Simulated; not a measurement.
**Be₂H (doublet): trial inputs and their diagnosis at distance Be1–H3 = 4.600 Å**

5 inputs are run for Be₂H (doublet) as typed; the log has to tell whether the result can be used and what must change.

Method: the settings change from run to run; program: unnamed code, Gaussian basis.

16 further runs of the same task are left out: 3 for a known fault of the program, 10 that didn't finish, 3 set aside as unsound or not needed. Runs told in other sessions of the task aren't counted.

## (1) The geometry

The geometry derives from a PBE0/def2-TZVP stationary point (not a proven minimum). One bond is set to the value named and the two fragments are kept rigid.

3 atoms, charge 0, spin multiplicity 2.

Atoms are counted from 1 here; the program's logs count them from 0.

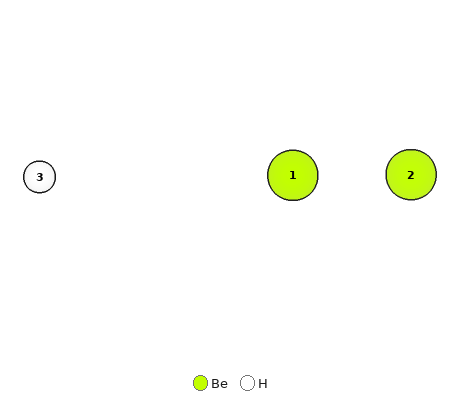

The structure; beryllium green, hydrogen white; atoms are numbered from 1 in the order of the file.

## (2) Attempt 1

in.yaml

```yaml
crystal:
  periodic: [false, false, false]
  atoms:
    - {symbol: Be, position_ang: [0.000000, 0.000000, -0.817237]}
    - {symbol: Be, position_ang: [0.000000, 0.000000, -2.965526]}
    - {symbol: H, position_ang: [0.000000, 0.000000, 3.782763]}
basis:
  gaussian: {orbitals: def2-mTZVP}
magnetization: {spin_polarized: false, initial_magnetization: 1}
hamiltonian: {pseudopotentials: {relativity: scalar}}
correlation: {method: sc_nevpt2, electrons: all, active_space: {window: {electrons: 1, orbitals: 2}, states: [{multiplicity: 2, weights: [0.5, 1, 1]}]}}
output: {forces: true}
```

Started as:

```
$ dft run in.yaml --threads 1 --pin off --events-out ev --progress --plain --max-ram 2393MiB
```

Log:

```text
Functional definition: HF
  name "HF"
  cite "Fock, Z. Phys. 61, 126 (1930) doi:10.1007/BF01340294"
  parent pbe
  exchange = exact_x
  correlation = 0
518 factors; integrals over basis functions are off by at most 2.4e-7 eV
mean field evaluation 1: about -800.6666 eV, gradient 1.2e1 eV
mean field evaluation 2: about -800.6689 eV, gradient 1.2e1 eV
mean field evaluation 4: about -801.5933 eV, gradient 9.1e0 eV
mean field evaluation 8: about -805.7028 eV, gradient 4.5e0 eV
mean field evaluation 16: about -806.0969 eV, gradient 1.4e-1 eV
mean field evaluation 32: about -803.7206 eV, gradient 2.9e-6 eV
mean field -806.09722363 eV, -29.6235265760 hartree, gradient 9.5e-6 eV, S^2 0.750000; 3 other end points of the search recorded, 0 dependent functions left out
reference -806.09722363 eV, -29.6235265760 hartree; 5, 4 occupied and 20, 21 virtual orbitals, 518 factors
Error: 3 states are sought, and the space of determinants holds 2 states of this symmetry and spin
```

Wall time 0.21 s (1 thread of Arm Neoverse V1, shared host).

Diagnosis: The run stopped with an error. It says: «3 states are sought, and the space of determinants holds 2 states of this symmetry and spin». Cure: ask for fewer states or enlarge the space.

## (3) Attempt 2

in.yaml

```yaml
crystal:
  periodic: [false, false, false]
  atoms:
    - {symbol: Be, position_ang: [0.000000, 0.000000, -0.817237]}
    - {symbol: Be, position_ang: [0.000000, 0.000000, -2.965526]}
    - {symbol: H, position_ang: [0.000000, 0.000000, 3.782763]}
basis:
  gaussian: {orbitals: cc-pVDZ}
magnetization: {spin_polarized: false, initial_magnetization: 1}
correlation: {method: ccsd_t, frozen_orbitals: {Be: 0}}
scf: {lower_state_search: off}
output: {forces: true}
```

Same command.

Log:

```text
Functional definition: HF
  name "HF"
  cite "Fock, Z. Phys. 61, 126 (1930) doi:10.1007/BF01340294"
  parent pbe
  exchange = exact_x
  correlation = 0
these checks for a lower state are left out or cut short: starts, cluster_reference, orbital_swaps, neighbouring_geometries, increment
Error: "frozen_orbitals" has no count for H
```

It took 0.03 s on 1 thread of Arm Neoverse V1, shared host.

Diagnosis: The run was refused. The frozen-orbital counts are incomplete or too large. To mend it, leave frozen_orbitals out, or give each element a count that its core has.

## (4) Attempt 3

in.yaml

```yaml
crystal:
  periodic: [false, false, false]
  atoms:
    - {symbol: Be, position_ang: [0.000000, 0.000000, -0.817237]}
    - {symbol: Be, position_ang: [0.000000, 0.000000, -2.965526]}
    - {symbol: H, position_ang: [0.000000, 0.000000, 3.782763]}
basis:
  gaussian: {orbitals: cc-pVDZ}
magnetization: {spin_polarized: false, initial_magnetization: 1}
correlation: {active_space: {window: {electrons: 3, orbitals: 3}, places: [1, 2]}}
```

The command is unchanged.

Log:

```text
Error: invalid value for `correlation.active_space`: name one of window, places and ras
```

Wall time 0.03 s (1 thread of Arm Neoverse V1, shared host).

Diagnosis: The run was refused. The active space is defined twice. Fix: keep one definition.

## (5) Attempt 4

in.yaml

```yaml
crystal:
  periodic: [false, false, false]
  atoms:
    - {symbol: Be, position_ang: [0.000000, 0.000000, -0.817237]}
    - {symbol: Be, position_ang: [0.000000, 0.000000, -2.965526]}
    - {symbol: H, position_ang: [0.000000, 0.000000, 3.782763]}
basis:
  gaussian: {orbitals: cc-pVDZ}
magnetization: {spin_polarized: false, initial_magnetization: 1}
correlation: {method: sc_nevpt2, electrons: all, active_space: {window: {electrons: 3, orbitals: 3}, places: [1, 2]}}
```

Same command.

Log:

```text
Error: invalid value for `correlation.active_space`: name one of window, places and ras
```

Wall time 0.03 s (1 thread of Arm Neoverse V1, shared host).

Diagnosis: The run was refused. The active space is defined twice. To mend it, keep one definition.

## (6) Attempt 5

in.yaml

```yaml
crystal:
  periodic: [false, false, false]
  atoms:
    - {symbol: Be, position_ang: [0.000000, 0.000000, -0.817237]}
    - {symbol: Be, position_ang: [0.000000, 0.000000, -2.965526]}
    - {symbol: H, position_ang: [0.000000, 0.000000, 3.782763]}
basis:
  gaussian: {orbitals: cc-pVDZ}
magnetization: {spin_polarized: true, initial_magnetization: 7}
hamiltonian: {pseudopotentials: {relativity: none}}
correlation: {method: ccsdt_q, electrons: outside_noble_gas}
output: {forces: true}
```

Same command.

Log, shortened:

```text
Functional definition: HF
  name "HF"
  cite "Fock, Z. Phys. 61, 126 (1930) doi:10.1007/BF01340294"
  parent pbe
[...]
554 factors; integrals over basis functions are off by at most 1.1e-7 eV
[...]
mean field -691.11528177 eV, -25.3980181502 hartree, gradient 2.1e-6 eV, S^2 15.750001; 12 other end points of the search recorded, 0 dependent functions left out
determinant -691.11528177 eV, -25.3980181502 hartree, with singles and doubles -691.86739858 eV, -25.4256579331 hartree
determinant -691.11304835 eV, -25.3979360736 hartree, with singles and doubles -691.86506029 eV, -25.4255720025 hartree
determinant -688.19581479 eV, -25.2907297177 hartree, with singles and doubles -688.93247277 eV, -25.3178013990 hartree
determinant -688.19429151 eV, -25.2906737380 hartree, with singles and doubles -688.93109238 eV, -25.3177506707 hartree
[...]
determinant -691.11528177 eV, -25.3980181502 hartree, with singles and doubles -691.87883660 eV, -25.4260782727 hartree
determinant -691.11304835 eV, -25.3979360736 hartree, with singles and doubles -691.87656351 eV, -25.4259947382 hartree
reference -691.11528177 eV, -25.3980181502 hartree; 8, 1 occupied and 25, 32 virtual orbitals, 554 factors
second order -0.52188772 eV of doubles, -0.00000000 eV of singles
cycle   1  -0.66953849 eV  change   -1.5e-1 eV  update   4.5e-2
[...]
cycle  18  -0.79068804 eV  change   -1.8e-8 eV  update   5.8e-7
perturbative correction -0.00009517 eV, -0.0000034975 hartree
[...]
Total energy: -691.90606497 eV, -25.4270788971 hartree
Atom 0 at     0.000000     0.000000    -0.817237 Å, force     0.000000    -0.000000    -1.323751 eV/Å
Atom 1 at     0.000000     0.000000    -2.965526 Å, force     0.000000     0.000000     1.322415 eV/Å
Atom 2 at     0.000000     0.000000     3.782763 Å, force    -0.000000    -0.000000     0.001336 eV/Å
Dipole moment:    -0.000000     0.000000    -0.389812 e Å
```

It took 58 s on 1 thread of Arm Neoverse V1, shared host; peak memory 0.59 GiB.

**Diagnosis.** The run converged, which proves nothing about the input. Far too many unpaired electrons are asked for. Its energy belongs to the state of multiplicity 8, not to the doublet that was meant. Fix: set initial_magnetization to that of the wanted state.

## (7) How the runs ended

```csv
attempt,level,ended,cause,time
1,"NEVPT2(1,2)/def2-mTZVP",stopped by an error,"3 states are sought, and the space of determinants holds 2 states of this symmetry and spin",0.21 s
2,CCSD(T) on ROHF/cc-pVDZ,refused,the frozen-orbital counts are incomplete or too large,0.03 s
3,"CASSCF(3,3)/cc-pVDZ",refused,the active space is defined twice,0.03 s
4,"NEVPT2(3,3)/cc-pVDZ",refused,the active space is defined twice,0.03 s
5,CCSDT(Q) on UHF/cc-pVDZ,converged,far too many unpaired electrons are asked for,58 s
```

1 stopped by an error, 3 refused, 1 converged. The input that converges on a wrong geometry or spin is the dangerous one: no error points at it, so geometry and ⟨S²⟩ have to be checked.
